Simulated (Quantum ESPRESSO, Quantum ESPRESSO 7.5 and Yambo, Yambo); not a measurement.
# PbO (P4/nmm): G0W0 on several meshes in Yambo

Wanted: mesh dependence of G0W0 for PbO (P4/nmm).

Main program and level: Quantum ESPRESSO 7.5 and Yambo 5.3.0; PBE and many-body steps on it, plane waves.

The database entry behind the starting cell differs from later determinations by our own check (c about 1 % long), so it need not match the best structure at ambient conditions.

**1. Set-up**

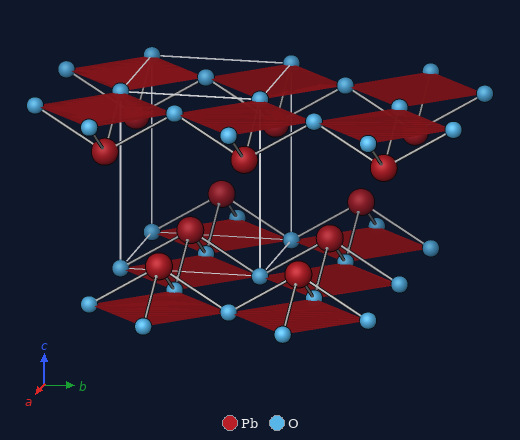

Start, viewed slightly off an axis; lead red, oxygen blue. 2×2×1 cells are drawn. Some periodic images of atoms are drawn too.

Coordinates:

```cif
data_structure
_symmetry_space_group_name_H-M 'P4/nmm:1'
_symmetry_Int_Tables_number 129
_cell_length_a 3.9600
_cell_length_b 3.9600
_cell_length_c 5.0700
_cell_angle_alpha 90.000
_cell_angle_beta 90.000
_cell_angle_gamma 90.000
_cell_volume 79.51
loop_
_atom_site_label
_atom_site_type_symbol
_atom_site_symmetry_multiplicity
_atom_site_Wyckoff_symbol
_atom_site_fract_x
_atom_site_fract_y
_atom_site_fract_z
_atom_site_occupancy
Pb1 Pb 2 c 0.00000 0.50000 0.23851 1
O1 O 2 a 0.00000 0.00000 0.00000 1
```

The cell and positions come from the Crystallography Open Database and are kept as given unless a step says otherwise. Spin-orbit coupling is left out unless a step names it.

**2. Empty states on the mesh, 4×4×2 mesh, 359 bands**

This step: Quantum ESPRESSO 7.5; DFT, PBE, plane waves, norm-conserving pseudopotentials.

The sums over transitions need many empty states on a uniform mesh; this step solves for them.

Contents of pw.in:

```
&control
  calculation = 'nscf'
  prefix = 'x'
  outdir = 'o'
  pseudo_dir = 'pseudo'
/
&system
  ibrav = 0
  nat = 4
  ntyp = 2
  ecutwfc = 76.0
  nbnd = 359
  force_symmorphic = .true.
/
&electrons
  conv_thr = 1e-9
  electron_maxstep = 80
  diago_full_acc = .true.
  diago_thr_init = 5e-6
/
ATOMIC_SPECIES
  Pb 207.2 Pb.upf
  O 15.999 O.upf
CELL_PARAMETERS angstrom
  3.9600000000 0.0000000000 0.0000000000
  0.0000000000 3.9600000000 0.0000000000
  0.0000000000 0.0000000000 5.0700000000
ATOMIC_POSITIONS crystal
  Pb 0.0000000000 0.5000000000 0.2385140000
  Pb 0.5000000000 0.0000000000 0.7614860000
  O 0.0000000000 0.0000000000 0.0000000000
  O 0.5000000000 0.5000000000 0.0000000000
K_POINTS automatic
  4 4 2 0 0 0
```

Started as:

```
$ OMP_NUM_THREADS=1 mpirun -n 4 pw.x -nk 4 -in pw.in > pw.out
```

Output:

```text
Program PWSCF v.7.5 starts

     This program is part of the open-source Quantum ESPRESSO suite
     for quantum simulation of materials; please cite
         "P. Giannozzi et al., J. Phys.:Condens. Matter 21 395502 (2009);
         "P. Giannozzi et al., J. Phys.:Condens. Matter 29 465901 (2017);
         "P. Giannozzi et al., J. Chem. Phys. 152 154105 (2020);
     in publications or presentations arising from this work. More details at

     Atomic positions and unit cell read from directory:
     o/x.save/

     Message from routine setup:
[...]
44.5791  45.4382  45.7789  46.5083  46.5506  46.8209  47.3083  47.4017
     [... 33 further rows ...]
   146.4454 146.6630 146.9594 146.9599 147.7785 148.3308 149.0431 149.0727
   149.2795 149.3844 149.6523 149.6600 150.4401 150.7393 150.7730

          k = 0.0000 0.2500-0.3905 (  6018 PWs)   bands (ev):

     [... further k-points ...]

     highest occupied, lowest unoccupied level (ev):    10.4903   11.6307

     XML data file, pseudopotentials, collected wavefunctions

=------------------------------------------------------------------------------=
   JOB DONE.
=------------------------------------------------------------------------------=
```

It took 1.9 min on 4 MPI ranks of Arm Neoverse V1, shared host; peak memory 0.98 GiB; 7.6 min of CPU time.

Numbers from this step:

| Property | Result |
| --- | --- |
| gap | 1.140 eV |
| k of the valence top | 0, 0, 0 |
| k of the conduction bottom | -0.5, -0.5, 0 |
| least direct gap | 2.140 eV |
| k points computed | 12 |
| lowest point of the top converged band, above the valence top | 138.5270 eV |

On this mesh the gap is 1.140 eV.

The density comes from a self-consistent run that is not shown.

**3. Conversion and set-up**

This step: Yambo 5.3.0; conversion and set-up on PBE, plane waves, norm-conserving pseudopotentials.

The states are converted to the many-body program's format and the q mesh is built.

Started as:

```
$ (cd o/x.save; p2y > p2y.log; mv SAVE ../..); yambo > setup.log
```

Output:

```text
 Yambo, version 5.3.0

 [02] CORE Variables Setup
 =========================

  [02.01] Unit cells
  ==================

  Cell kind             :  Unknown
  Atoms in the cell     :  Pb  O
  number of Pb atoms    :  2
  number of O  atoms    :  2

  List of atomic masses
  Mass of Pb    :  207.2000
  Mass of O     :  15.99900

  List of atomic coordinates    : [cc]
  Pb1       :  0.000000  3.741658  2.285182  order 1
  Pb2       :  3.741658  0.000000  7.295730  order 2
  O1       :  0.000000  0.000000  0.000000  order 3
  O2       :  3.741658  3.741658  0.000000  order 4

[...]
K/Q-points units:
 rlu = crystal or reduced units; cc = cartesian coordinates; iku = interal k-units

 Q [ 1]         [rlu]:  0.000000  0.000000  0.000000
 Q [ 2]         [rlu]:  0.000000  0.000000 -0.500000
 Q [ 3]         [rlu]:  0.000000  0.250000  0.000000
[...]
Q [ 8]         [rlu]:  0.250000  0.250000 -0.500000
 Q [ 9]         [rlu]:  0.250000 -0.500000  0.000000
 Q [10]         [rlu]:  0.250000 -0.500000 -0.500000
 Q [11]         [rlu]: -0.500000 -0.500000  0.000000
 Q [12]         [rlu]: -0.500000 -0.500000 -0.500000

  [03.01] X indexes
  =================

   [03.01.01] Sigma indexes
   ========================

 [06] Game Over & Game summary
```

**4. 4×4×2**

Now the one-shot GW correction: screening in the RPA, then the self-energy of the levels asked for.

This step: G0W0 on PBE, plane waves, norm-conserving pseudopotentials.

Contents of gw2.in:

```
HF_and_locXC
gw0
dyson
ppa
em1d
rim_cut
RandQpts= 1000000
RandGvec= 1 RL
EXXRLvcs= 76 Ry
VXCRLvcs= 304 Ry
Chimod= "HARTREE"
% BndsRnXp
 1 | 163 |
%
NGsBlkXp= 11.5 Ry
% LongDrXp
 1 | 1 | 1 |
%
% GbndRnge
 1 | 163 |
%
DysSolver= "n"
ExtendOut
PPAPntXp= 27.21138 eV
% QPkrange
 1 | 1 | 27 | 30 |
 11 | 11 | 27 | 30 |
%
```

Started as:

```
$ OMP_NUM_THREADS=1 mpirun -n 4 yambo -F gw2.in -J gw2 -C gw2 > gw2.log
```

Output:

```text
 Yambo, version 5.3.0

 [02] CORE Variables Setup
 =========================

  [... cell, symmetries and grids as in the set-up ...]

  [02.05] Energies & Occupations
  ==============================

  [X] === General ===
  [X] Electronic Temperature                        :  0.000000  0.000000 [eV K]
  [X] Bosonic    Temperature                        :  0.000000  0.000000 [eV K]
  [X] Finite Temperature mode                       : no
  [X] El. density                                   :  0.70435E+24 [cm-3]
  [X] Fermi Level                                   :  10.49034 [eV]

  [X] === Gaps and Widths ===
  [X] Conduction Band Min                           :  1.140379 [eV]
  [X] Valence Band Max                              :  0.000000 [eV]
  [X] Filled Bands                                  :  28
  [X] Empty Bands                                   :    29   359
  [X] Direct Gap                                    :  2.139783 [eV]
  [X] Direct Gap localized at k                     :  11
  [X] Indirect Gap                                  :  1.140379 [eV]
  [X] Indirect Gap between kpts                     :   1  11
  [X] Last valence band width                       :  1.733881 [eV]
  [X] 1st conduction band width                     :  2.397823 [eV]

 [03] Transferred momenta grid and indexing
 ==========================================

 IBZ Q-points                                      :  12
 BZ  Q-points                                      :   32

 K/Q-points units:
 rlu = crystal or reduced units; cc = cartesian coordinates; iku = interal k-units

 Q [ 1]         [rlu]:  0.000000  0.000000  0.000000
 Q [ 2]         [rlu]:  0.000000  0.000000 -0.500000
 Q [ 3]         [rlu]:  0.000000  0.250000  0.000000
 Q [ 4]         [rlu]:  0.000000  0.250000 -0.500000
 Q [ 5]         [rlu]:  0.000000 -0.500000  0.000000
 Q [ 6]         [rlu]:  0.000000 -0.500000 -0.500000
 Q [ 7]         [rlu]:  0.250000  0.250000  0.000000
 Q [ 8]         [rlu]:  0.250000  0.250000 -0.500000
 Q [ 9]         [rlu]:  0.250000 -0.500000  0.000000
 Q [10]         [rlu]:  0.250000 -0.500000 -0.500000
 Q [11]         [rlu]: -0.500000 -0.500000  0.000000
 Q [12]         [rlu]: -0.500000 -0.500000 -0.500000

 [04] Coloumb potential Random Integration (RIM)
 ===============================================

  [04.01] RIM initialization
  ==========================

  * Diagonal components only detected *

  8 x (sBL volume)        :  0.115581 [a.u.]
  sBZ random points       :  1000000
  Points outside the sBZ  :   7992674
  RL volume               :  0.462322 [a.u.]
  Integrated volume       :  0.462746 [a.u.]

  [04.02] RIM integrals
  =====================

  Gamma point sphere radius             :  0.088358 [a.u.]
  Points outside the sphere             :   799859
  [Int_sBZ(q=0) 1/q^2]*(Vol_sBZ)^(-1/3) =:  7.508321
                                 should be <:  7.795600

  Summary of Coulomb integrals for non-metallic bands |Q|[au] RIM/Bare

  Q [1] 0.100000E-4 0.963149 * Q [3] 0.209906 0.939180
  Q [7] 0.296853 0.985912 * Q [2] 0.327901 1.190425
  Q [4] 0.389333 1.098551 * Q [5] 0.419813 0.988250
  Q [8] 0.442313 1.058096 * Q [9] 0.469365 0.992508
  Q [6] 0.532693 1.023701 * Q [10] 0.572558 1.017510
  Q [11] 0.593705 0.996346 * Q [12] 0.678237 1.008321

 [WARNING] [Xp] User bands 1-163 break level degeneracy

 [05] Dipoles
 ============

  [05.01] Setup: observables and procedures
  =========================================

  [WARNING] [x,Vnl] slows the Dipoles computation. To neglect it rename the ns.kb_pp file

 [06] Dynamic Dielectric Matrix (PPA)
 ====================================

 [WR./gw2//ndb.pp]---------------------------------------------------------------
  Brillouin Zone Q/K grids (IBZ/BZ)                :   12   32   12   32
  RL vectors                                       :   7421 [WF]
  Coulomb cutoff potential                         : none
  Electronic Temperature                           :  0.000000 [K]
  Bosonic    Temperature                           :  0.000000 [K]
  PPA    diel. fun.  energies                      : Perdew, Burke & Ernzerhof(X)+Perdew, Burke & Ernzerhof(C)
  wavefunctions                                    : Perdew, Burke & Ernzerhof(X)+Perdew, Burke & Ernzerhof(C)
  Global Gauge                                     : length
  X matrix size                                    :   379
  X band range                                     :    1  163
  X e/h energy range                               : -1.000000 -1.000000 [eV]
  X Time ordering                                  : R
  X Hxc Kernel                                     : HARTREE
  X Drude frequency                                :  0.000000  0.000000
  X poles                                          :  100.0000 [o/o]
  RL vectors in the sum                            :   7421
  [r,Vnl] included                                 : yes
  Field direction                                  :  0.577350E-5  0.577350E-5  0.577350E-5
  BZ energy Double Grid                            : no
  BZ energy DbGd points                            : 0
  BZ Q point size factor                           : -1.000000
  X Optical Averaged directions                    : none

 [07] Local Exchange-Correlation + Non-Local Fock
 ================================================

 [VXC] Plane waves :   48109
 [EXS] Plane waves :   6039

 QP @ state[ 1 ] K range:  1  1
 QP @ state[ 1 ] b range:  27  30
 QP @ state[ 2 ] K range:  11  11
 QP @ state[ 2 ] b range:  27  30

 [xc] Functional : Perdew, Burke & Ernzerhof(X)+Perdew, Burke & Ernzerhof(C)
 [xc] LIBXC used to calculate xc functional
  PP Number of Atomic Species                      :  2
  NLCC RL compoments                               :   48109
  PP Number of Atomic Species                      :  2
  NLCC RL compoments                               :   48109

 [xc] E_xc :  -38.90205 [Ha]
      E_xc :  -77.80409 [Ry]

  Local XC kind (lXC) : Perdew, Burke & Ernzerhof(X)+Perdew, Burke & Ernzerhof(C)
  Non-Local XC kind (nlXC) : Hartree-Fock

  Corrections @ K [1] :  [eV]
 <27|nlXC|27> = -24.38328 -0.25504E-16 <27|lXC|27> = -19.64461 -0.18882E-15
 <28|nlXC|28> = -20.42666  0.12505E-18 <28|lXC|28> = -18.04756  0.18882E-15
 <29|nlXC|29> = -8.474783  0.15666E-17 <29|lXC|29> = -12.42384 -0.18882E-15
 <30|nlXC|30> = -6.816506 -0.10357E-17 <30|lXC|30> = -11.34140  0.000000

  Corrections @ K [11] :  [eV]
 <27|nlXC|27> = -24.98348  0.11082E-16 <27|lXC|27> = -20.40860  0.37763E-15
 <28|nlXC|28> = -24.98344 -0.46368E-17 <28|lXC|28> = -20.40860  0.25962E-15
 <29|nlXC|29> = -6.808484 -0.42786E-17 <29|lXC|29> = -10.08601  0.11801E-16
 <30|nlXC|30> = -6.808486 -0.24535E-17 <30|lXC|30> = -10.08601  0.47204E-16

 [08] Dyson equation: Newton solver
 ==================================

  [08.01] G0W0 (W PPA)
  ====================

  [  GW  ] Bands range     :    1  163
  [GW/PPA] G damping       :  0.100000 [eV]

  QP @ state[ 1 ] K range:  1  1
  QP @ state[ 1 ] b range:  27  30
  QP @ state[ 2 ] K range:  11  11
  QP @ state[ 2 ] b range:  27  30

   Sc/G bands                                       :    1  163
   Sc/G damping                                     :  0.100000 ev
   Sc bands terminator                              : no
   Sx RL components                                 :   6039

   QP @ state[ 1 ] K range                          :  1  1
   QP @ state[ 1 ] b range                          :  27  30
   QP @ state[ 2 ] K range                          :  11  11
   QP @ state[ 2 ] b range                          :  27  30
   GF energies kind                                 : Perdew, Burke & Ernzerhof(X)+Perdew, Burke & Ernzerhof(C)
   GF WF`s kind                                     : Perdew, Burke & Ernzerhof(X)+Perdew, Burke & Ernzerhof(C)
   Xs energies kind                                 : Perdew, Burke & Ernzerhof(X)+Perdew, Burke & Ernzerhof(C)
   Xs WF`s kind                                     : Perdew, Burke & Ernzerhof(X)+Perdew, Burke & Ernzerhof(C)

 [11] Game Over & Game summary
```

This step gave:

```yaml
g0w0_gap_on_the_points_computed: 1.229 eV
starting_gap_on_the_mesh: 1.140 eV
k_of_the_valence_top: 0, 0, 0
k_of_the_conduction_bottom: -0.5, -0.5, 0
least_direct_g0w0_gap_on_the_computed_points: 2.111 eV
z_at_the_valence_top: 0.7884
z_at_the_conduction_bottom: 0.8360
```

The gap on the mesh goes from 1.14 eV to 1.23 eV, a correction of +0.09 eV.

**5. Empty states on the mesh, 2×2×2 mesh, 163 bands**

This step: Quantum ESPRESSO 7.5; DFT, PBE, plane waves, norm-conserving pseudopotentials.

pw.in: that of step 2 with these lines changed.

```diff
@@ -11,3 +11,3 @@
   ecutwfc = 76.0
-  nbnd = 359
+  nbnd = 163
   force_symmorphic = .true.
@@ -33,2 +33,2 @@
 K_POINTS automatic
-  4 4 2 0 0 0
+  2 2 2 0 0 0
```

Started as:

```
$ OMP_NUM_THREADS=1 mpirun -n 4 pw.x -nk 4 -in pw.in > pw.out
```

Output:

```text
[banner, memory and clock lines left out]
Program PWSCF v.7.5 starts

     Atomic positions and unit cell read from directory:
     o/x.save/

     Message from routine setup:
     using ibrav=0 with symmetry is DISCOURAGED, use correct ibrav instead

     G-vector sticks info

     bravais-lattice index     =            0
     lattice parameter (alat)  =       7.4833  a.u.
     unit-cell volume          =     536.5311 (a.u.)^3
     number of atoms/cell      =            4
     number of atomic types    =            2
     number of electrons       =        56.00
[...]
[... 9 further rows ...]
[...]
86.1723  86.1976  86.1976

          k = 0.0000-0.5000 0.0000 (  6016 PWs)   bands (ev):

  -128.2830-128.2830 -69.9773 -69.9773 -69.9771 -69.9771 -69.9732 -69.9732
[...]
44.6720  44.6720  46.0134  46.0134  46.0900  46.0900  47.0363  47.0363
     [... 9 further rows ...]
    80.7604  80.7604  81.5441  81.5441  82.6827  82.6827  85.0848  85.0848
    85.6546  85.6546  86.0681

          k = 0.0000-0.5000-0.3905 (  6020 PWs)   bands (ev):

     [... further k-points ...]

     highest occupied, lowest unoccupied level (ev):    10.4903   11.6307

     XML data file, pseudopotentials, collected wavefunctions
```

The job ended after 22 s (4 MPI ranks; peak memory 0.55 GiB).

This step gave:

* gap: 1.140 eV
* k of the valence top: 0, 0, 0
* k of the conduction bottom: -0.5, -0.5, 0
* least direct gap: 2.140 eV
* k points computed: 6
* lowest point of the top converged band, above the valence top: 73.7953 eV

On this mesh the gap is 1.140 eV.

**6. Conversion and set-up**

This step: Yambo 5.3.0; conversion and set-up on PBE, plane waves, norm-conserving pseudopotentials.

Started as:

```
$ (cd o/x.save; p2y > p2y.log; mv SAVE ../..); yambo > setup.log
```

Output:

```text
 Yambo, version 5.3.0

 [02] CORE Variables Setup
 =========================

  [02.01] Unit cells
  ==================

  Cell kind             :  Unknown
  Atoms in the cell     :  Pb  O
  number of Pb atoms    :  2
  number of O  atoms    :  2

  List of atomic masses
  Mass of Pb    :  207.2000
  Mass of O     :  15.99900

  List of atomic coordinates    : [cc]
  Pb1       :  0.000000  3.741658  2.285182  order 1
  Pb2       :  3.741658  0.000000  7.295730  order 2
  O1       :  0.000000  0.000000  0.000000  order 3
  O2       :  3.741658  3.741658  0.000000  order 4

[...]
==========================================

 IBZ Q-points                                      :   6
 BZ  Q-points                                      :   8

 K/Q-points units:
 rlu = crystal or reduced units; cc = cartesian coordinates; iku = interal k-units

 Q [1]          [rlu]:  0.000000  0.000000  0.000000
 Q [2]          [rlu]:  0.000000  0.000000 -0.500000
 Q [3]          [rlu]:  0.000000 -0.500000  0.000000
 Q [4]          [rlu]:  0.000000 -0.500000 -0.500000
 Q [5]          [rlu]: -0.500000 -0.500000  0.000000
 Q [6]          [rlu]: -0.500000 -0.500000 -0.500000

  [03.01] X indexes
  =================

   [03.01.01] Sigma indexes
   ========================

 [06] Game Over & Game summary
```

(Part 1 of 2 ends here.)

[Paths, hosts, dates, memory and timing lines, banners, echoed tables and standing remarks are left out of the program output.]

[Logs are printed without paths, hosts, clocks, repeated set-up lines and the standing remarks that a program may print on its own settings, such as how far it seeks lower states.]

[Runs of the session that timed out or met a known fault of the program may be left out.]

[Hosts, paths, dates, database ids (printed as entryN), source tags and the programs' standing remarks are cut or masked in the printed files.]
